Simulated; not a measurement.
# Single-point calculation, with input and output: MnPt₂

The run: single-point calculation of MnPt₂ (P-3m1, 3 atoms in the cell). Method and program: DFT, PBE, plane waves, PAW, spin-polarised.

The structure derives from a Materials Project entry. Figures and captions count atoms from 1; the log counts them from 0 in places.

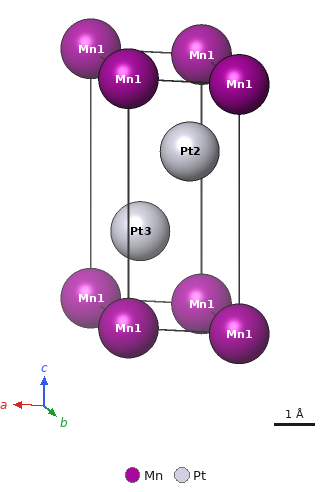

*The structure as given in the input (spheres-only view of the cell of the calculation, seen at an oblique angle; atoms are numbered from 1 in the order of the input). An atom can appear more than once, as a periodic image.*

Input:
```yaml
crystal:
  lattice:
    - [2.8460505109, 0.0, 0.0]
    - [-1.4230252554, 2.4647520429, 0.0]
    - [0.0, 0.0, 6.5698352508]
  atoms:
    - { symbol: Mn, position: [0.0, 0.0, 0.0], spin: 4.13 }
    - { symbol: Pt, position: [0.3333333333, 0.6666666667, 0.6835868561], spin: 0.38 }
    - { symbol: Pt, position: [0.6666666667, 0.3333333333, 0.3164131439], spin: 0.38 }
basis:
  ecutwfc: 420
  precision: f64
kpoints:
  mp_grid: { grid: [18, 18, 8] }
hamiltonian:
  xc: pbe
scf:
  occupations: { method: gaussian, width: 0.1 }
  eigensolver: { kind: davidson }
output:
  forces: true
  eigenvalues: true
  stress: true
magnetization:
  spin_polarized: true
```

Machine: 2 threads of Intel Xeon (Sapphire Rapids), 32 GiB of memory available, shared host.

Launched with:
```bash
dft run input.yaml --threads 2 --pin off --max-ram 5120MiB --backend cpu --events-out ev --progress --plain --runs-dir out
```

Output:
```
Engine: dft, x86_64-unknown-linux-gnu
Pseudopotentials: kind: paw
Pseudopotential: Mn, paw, valence charge 15, recommended cutoff 420 eV (normal), Mn.paw
Pseudopotential: Pt, paw, valence charge 18, recommended cutoff 420 eV (normal), Pt.paw
Functional definition: PBE
  parameter kappa = 0.804
  parameter beta = 0.06672455060314922
  exchange = pbe_x(kappa = kappa, mu = beta*pi^2/3)
  correlation = pbe_c(beta = beta)
Crystal: 3 atoms, lattice volume = 46.086 Å³
Basis set: ecut = 420 eV, 897 PW (Γ), exchange–correlation on 40×40×90 points (8 copies of the dense FFT grid, shifted against one another)
Bands: 34, of which v1, the nominal top of the filled ones, is band 26 counted from 1 (25 counted from 0)
Symmetry: 12 space group operations
Space group: P-3m1 (ITA 164), of the structure as read, at distance tolerance 3.6e-5 Å
Magnetic group: BNS 164.85 (UNI 1315), of the structure as read, at distance tolerance 3.6e-5 Å
k-points: 266 of 2592
Non-local potential: Mn, projectors of the file, l = 0: 3, l = 1: 2, l = 2: 3, l = 3: 1
Non-local potential: Pt, projectors of the file, l = 0: 3, l = 1: 2, l = 2: 2, l = 3: 1
PAW form: soft (Blöchl's): semilocal exchange-correlation on the pseudo side does not see the compensation charge
PAW one-centre angular grid: Mn, 590 points (default); XC on 64 Gauss nodes
PAW one-centre angular grid: Pt, 590 points (default); XC on 64 Gauss nodes
Initial density: superposition of atomic densities (chi_scale 0.1, normalization cell, long waves kept (reshape's long-wave potential 0.21 eV rms))
Starting moments: Σ|m| = 4.89 μB on 3 of 3 sites
Initial wavefunctions: pseudopotential atomic-orbital guess
Functional: x = pbe(κ = 0.804, μ = 0.2195149727645171), c = pbe(β = 0.06672455060314922)
iter 1 solved again at ethr=9.15e-2 eV; its pass at ethr=1.00e-1 eV (dr2=4.67e1 eV) is discarded
SCF iter   1: F=—  HF=-28947.265601 eV  |F-HF|=—  |Δ(HF+E_count)|=         —  Δρ=1.11e-1 (↑7.79e-2 ↓1.11e-1)  dr2=4.69e1  dr2_m=4.44e-1  M=3.567 μB ∫|m|=3.615 μB  β_m=0.30  ethr=9.15e-2  ⟨swp⟩=2.0  Hψ=88192  notcnv=0
Mixer restart at iter 1: flushing history
preconditioner: auto → Kerker (q_TF=auto, 2.775 Å⁻¹)  [metal: Δε(μ)=0.004 eV  Ē_g=8.795 eV  σ=0.100 eV  W_gap=0.02  n_scr=22 (ndim 8)  ℏωp=28.4 eV  f_vac=0.000  D(μ)=3.75/eV (n_scr^D=50)]
spin=Collinear: Kerker preconditioning applied to the charge; magnetization (m = ρ↑ − ρ↓) channel mixes plain (no charge-response kernel on spin).
SCF iter   2: F=—  HF=-28947.385518 eV  |F-HF|=—  |Δ(HF+E_count)|=   1.20e-1  Δρ=7.29e-2 (↑5.10e-2 ↓7.29e-2)  dr2=2.54e1  dr2_m=3.23e-1  M=3.522 μB ∫|m|=3.587 μB  β_m=0.56  ethr=9.15e-2  ⟨swp⟩=2.0  Hψ=36181  notcnv=0  defer=4
SCF iter   3: F=—  HF=-28945.291594 eV  |F-HF|=—  |Δ(HF+E_count)|=    2.09e0  Δρ=2.60e-2 (↑2.60e-2 ↓1.49e-2)  dr2=3.07e0  dr2_m=7.23e-2  M=3.889 μB ∫|m|=3.979 μB  β_m=0.56  ethr=4.99e-2  ⟨swp⟩=3.6  Hψ=39412  notcnv=0  defer=61
SCF iter   4: F=—  HF=-28944.816308 eV  |F-HF|=—  |Δ(HF+E_count)|=   4.75e-1  Δρ=2.61e-2 (↑1.47e-2 ↓2.61e-2)  dr2=4.31e-1  dr2_m=7.36e-2  M=4.122 μB ∫|m|=4.213 μB  β_m=0.78  ethr=6.02e-3  ⟨swp⟩=4.3  Hψ=40390  notcnv=0  defer=130
SCF iter   5: F=—  HF=-28945.424416 eV  |F-HF|=—  |Δ(HF+E_count)|=   6.08e-1  Δρ=1.74e-2 (↑1.60e-2 ↓1.74e-2)  dr2=9.56e-2  dr2_m=1.01e-1  M=4.499 μB ∫|m|=4.588 μB  β_m=0.89  ethr=8.44e-4  ⟨swp⟩=3.9  Hψ=48845  notcnv=0  defer=53
SCF iter   6: F=—  HF=-28945.428502 eV  |F-HF|=—  |Δ(HF+E_count)|=   4.09e-3  Δρ=1.21e-2 (↑8.11e-3 ↓1.21e-2)  dr2=2.77e-1  dr2_m=2.83e-3  M=4.578 μB ∫|m|=4.675 μB  β_m=0.87  ethr=1.88e-4  ⟨swp⟩=4.2  Hψ=54196  notcnv=0  defer=25
SCF iter   7: F=—  HF=-28945.427489 eV  |F-HF|=—  |Δ(HF+E_count)|=   1.01e-3  Δρ=3.06e-3 (↑2.54e-3 ↓3.06e-3)  dr2=1.95e-2  dr2_m=9.83e-5  M=4.565 μB ∫|m|=4.664 μB  β_m=0.94  ethr=1.88e-4  ⟨swp⟩=3.5  Hψ=41931  notcnv=0  defer=26
iter 8 solved again at ethr=1.43e-6 eV; its pass at ethr=3.83e-5 eV (dr2=7.31e-4 eV) is discarded
SCF iter   8: F=—  HF=-28945.428487 eV  |F-HF|=—  |Δ(HF+E_count)|=   9.98e-4  Δρ=7.30e-4 (↑3.72e-4 ↓7.30e-4)  dr2=7.77e-4  dr2_m=4.55e-5  M=4.550 μB ∫|m|=4.650 μB  β_m=0.97  ethr=1.43e-6  ⟨swp⟩=2.7  Hψ=69896  notcnv=0  defer=3
SCF iter   9: F=—  HF=-28945.428657 eV  |F-HF|=—  |Δ(HF+E_count)|=   1.70e-4  Δρ=1.71e-4 (↑6.80e-5 ↓1.71e-4)  dr2=6.38e-5  dr2_m=1.63e-6  M=4.547 μB ∫|m|=4.647 μB  β_m=0.98  ethr=1.43e-6  ⟨swp⟩=2.7  Hψ=33795  notcnv=0  defer=6
SCF iter  10: F=—  HF=-28945.428660 eV  |F-HF|=—  |Δ(HF+E_count)|=   2.67e-6  Δρ=5.40e-5 (↑3.49e-5 ↓5.40e-5)  dr2=5.19e-6  dr2_m=1.03e-7  M=4.547 μB ∫|m|=4.647 μB  β_m=0.97  ethr=1.25e-7  ⟨swp⟩=3.0  Hψ=34535  notcnv=0  defer=3
SCF iter  11: F=—  HF=-28945.428659 eV  |F-HF|=—  |Δ(HF+E_count)|=   6.73e-7  Δρ=1.59e-5 (↑1.59e-5 ↓1.26e-5)  dr2=4.38e-7  dr2_m=8.18e-9  M=4.547 μB ∫|m|=4.647 μB  β_m=0.99  ethr=1.02e-8  ⟨swp⟩=3.1  Hψ=35462  notcnv=0  defer=1
SCF iter  12: F=—  HF=-28945.428660 eV  |F-HF|=—  |Δ(HF+E_count)|=   1.24e-7  Δρ=5.66e-6 (↑3.26e-6 ↓5.66e-6)  dr2=6.66e-8  dr2_m=9.52e-10  M=4.547 μB ∫|m|=4.647 μB  β_m=0.99  ethr=8.59e-10  ⟨swp⟩=3.1  Hψ=34769  notcnv=0  defer=1
SCF iter  13: F=-28945.428660 eV  HF=-28945.428660 eV  |F-HF|=2.19e-8  |Δ(HF+E_count)|=   9.41e-9  Δρ=3.41e-6 (↑1.55e-6 ↓3.41e-6)  dr2=2.32e-8  dr2_m=5.25e-10  M=4.547 μB ∫|m|=4.647 μB  ethr=1.31e-10  ⟨swp⟩=3.0  Hψ=33840  notcnv=0  defer=2
SCF 1 converged in 13 iterations: F = -28945.428660 eV  dr2 = 2.32e-8
  Residual-converged pass: ⟨swp⟩=2.7  Hψ=32747  notcnv=0  max |occ|·‖R‖ = 6.7e-6 eV (tolerance 6.7e-6 eV)  dr2=2.27e-8  dr2_m=5.51e-10  dr2_onsite=1.66e-9  max |Δocc| = 1.4e-9
  greatest PAW one-centre occupation: 1.002 electrons in one spin orbital (limit 2), on the Mn atom at site 0 (counted from 0), in its partial waves of l = 1
```

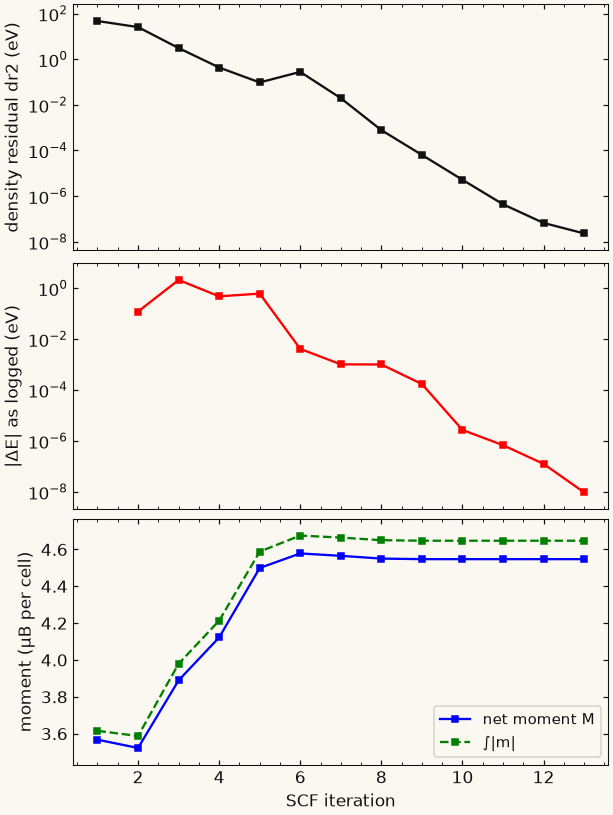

*Convergence of the self-consistent field: density residual dr2, size of the energy change and magnetic moment against the SCF iteration.*

The residual comes down, with one marked jump up, by a factor of about 3, at step 6. The net moment goes from 3.6 to 4.5 μB per cell.

```
the search or the solves at the SCF's close seem to have found levels that the self-consistency loop had missed (the run counts 2). By its estimate they hold under 1e-12 electrons; where the run keeps them, the occupations were computed again with them
SCF converged after 13 iterations
Magnetization: 4.5473 μB (27.7736 up, 23.2264 down)
Absolute magnetization: 4.6479 μB (∫|ρ↑−ρ↓|, with the PAW one-centre terms)
Spin contamination: 0.0937 ħ² per cell (⟨S²⟩ above its minimum at these occupations)
Per-site moments (μB) at R_I (Å): [(3.741421718662873, 1.0930344576275377), (0.31803427971023185, 1.0930344576275377), (0.31803427971023157, 1.093034457627538)]
Free energy (F): -28945.428660 eV
Harris-Foulkes:  -28945.428660 eV  (|F-HF|=2.19e-8)
Internal energy: -28945.416007 eV  (E = F + TS)
E sigma→0 (E₀):  -28945.422333 eV
Entropy (-TS):   -0.012652 eV (-4.217 meV/atom)
Fermi energy:    19.804705 eV
--- Per-component energies (eV) ---
  E_band       = -543.650240
  E_kinetic    = 1575.793190
  E_local      = -4973.796502  (includes V_loc(G=0)·N_el)
  E_nonlocal   = 647.158744
  E_hartree    = 1918.751258
  E_xc         = -635.998138
  E_vxc        = -749.452640  (∫ρ·V_xc dr)
  E_paw        = -20211.561248  (= ΣΔE_a)
  E_vpaw       = -880.855193  (= ΣTr[D̂ρ^β])
  E_aug_tail   = 0.000372  (compensation charges beyond the density's cutoff)
  E_ewald      = -7265.763684
  E_smearing   = -0.012652  (= −TS)
  E_closure    = 0.000000  (closes the sum)
  Σ components = -28945.428660   (vs F -28945.428660, Δ=0.00e0)
--- Forces (eV/Å), atoms counted from 1 ---
  atom   1  Mn     0.00000000    -0.00000000     0.00000000
  atom   2  Pt    -0.00000000     0.00000000    -0.00056444
  atom   3  Pt     0.00000000    -0.00000000     0.00056444
  max |Σ_I F_I| component: 9.25e-18 eV/Å
--- Stress (GPa, compression-positive) ---
       -0.001217      -0.000000       0.000000
       -0.000000      -0.001217       0.000000
        0.000000       0.000000      -0.007797
  P = ⅓ Tr σ = -0.0034 GPa (-0.034 kbar)
--- Band table (eV; the first three rows and the last of 532) ---
  k-point 0 ↑: bands = ["-78.5612", "-78.5535", "-61.2223", "-32.8859", "-32.7585", "-32.6689", "-32.6689", "-32.6510", "-32.6510", "-29.9187", "-29.9149", "-29.9149", "10.4789", "12.7723", "13.9140", "16.2232", "16.2232", "16.4498", "16.4498", "16.5810", "16.8262", "16.8262", "17.1432", "17.5900", "18.2195", "18.2195", "18.7599", "18.7599", "18.9980", "18.9980", "29.7199", "30.7313", "34.8413", "34.8997"]
  k-point 1 ↑: bands = ["-78.5612", "-78.5535", "-61.2223", "-32.8873", "-32.7571", "-32.6689", "-32.6689", "-32.6509", "-32.6509", "-29.9188", "-29.9149", "-29.9149", "10.5451", "12.6788", "13.8660", "16.2312", "16.2312", "16.2737", "16.4430", "16.4430", "16.8563", "16.8563", "17.2602", "17.9882", "18.2001", "18.2001", "18.5522", "18.5522", "19.1992", "19.1992", "28.6335", "31.7974", "34.6575", "35.0377"]
  k-point 2 ↑: bands = ["-78.5612", "-78.5535", "-61.2223", "-32.8904", "-32.7537", "-32.6690", "-32.6690", "-32.6508", "-32.6508", "-29.9191", "-29.9149", "-29.9149", "10.7384", "12.4026", "13.7658", "15.9875", "16.2345", "16.2345", "16.4608", "16.4608", "16.9125", "16.9125", "17.2518", "18.1478", "18.1478", "18.3016", "18.3016", "18.8273", "19.4379", "19.4379", "27.2701", "33.1136", "34.4202", "35.2566"]
  k-point 265 ↓: bands = ["-78.3472", "-78.3472", "-57.0952", "-32.6394", "-32.6339", "-32.6339", "-32.6014", "-32.5245", "-32.5245", "-25.9659", "-25.9659", "-25.9303", "15.2866", "15.2866", "15.3148", "15.7409", "16.0220", "16.0220", "16.1843", "17.5012", "17.5012", "17.8877", "20.7421", "20.7421", "21.0409", "21.0409", "22.3402", "25.1973", "25.1973", "25.4437", "25.4437", "25.7075", "27.1218", "31.6979"]
```

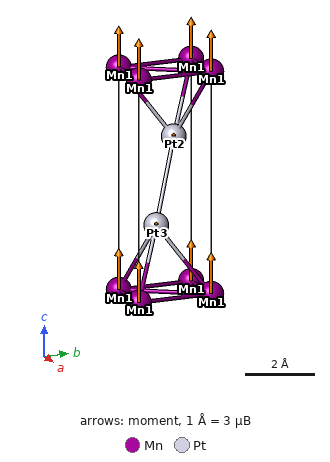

*Magnetic moments of the sites as orange arrows (ball-and-stick view of the cell of the calculation, seen slightly off an axis; atoms are numbered from 1 in the order of the input); small moments hardly show. The run is collinear, so the axis drawn is arbitrary.*

Site moments: Mn1 (3.74 μB); Pt2, Pt3 (0.32 μB). They are counted near the atoms and needn't add up to the moment of the cell.

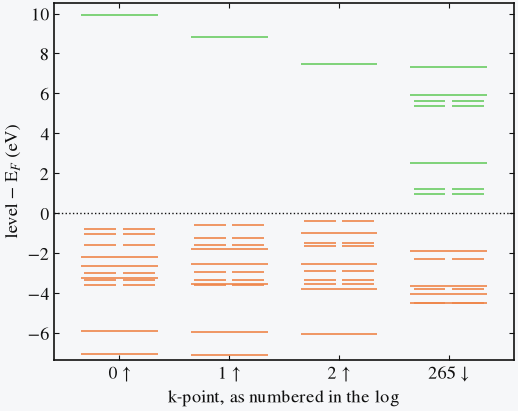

*Kohn–Sham levels near the Fermi level (dotted) at the few k-points that the log prints; levels within 0.02 eV of each other stand side by side.*

The system is metallic on the full mesh.

Summary:

- outcome: converged
- space group (tolerance 0.01 Å): P-3m1 (164)
- electrons treated: 51
- free energy: −28945.4287 eV
- Fermi energy: 19.805 eV
- gap on the k-point mesh: none (metallic)
- net moment of the cell: 4.55 μB
- integrated absolute moment: 4.65 μB
- pressure: 0.00 GPa
- largest force (length of the vector): 0.001 eV/Å
- wall time: 32 s (CPU time 61 s)
- peak memory: 0.76 GiB

Remarks:

Settings chosen away from the usual ones: scf.eigensolver.kind set to davidson; basis.precision set to f64. Spin–orbit coupling is left out, which matters for Pt.
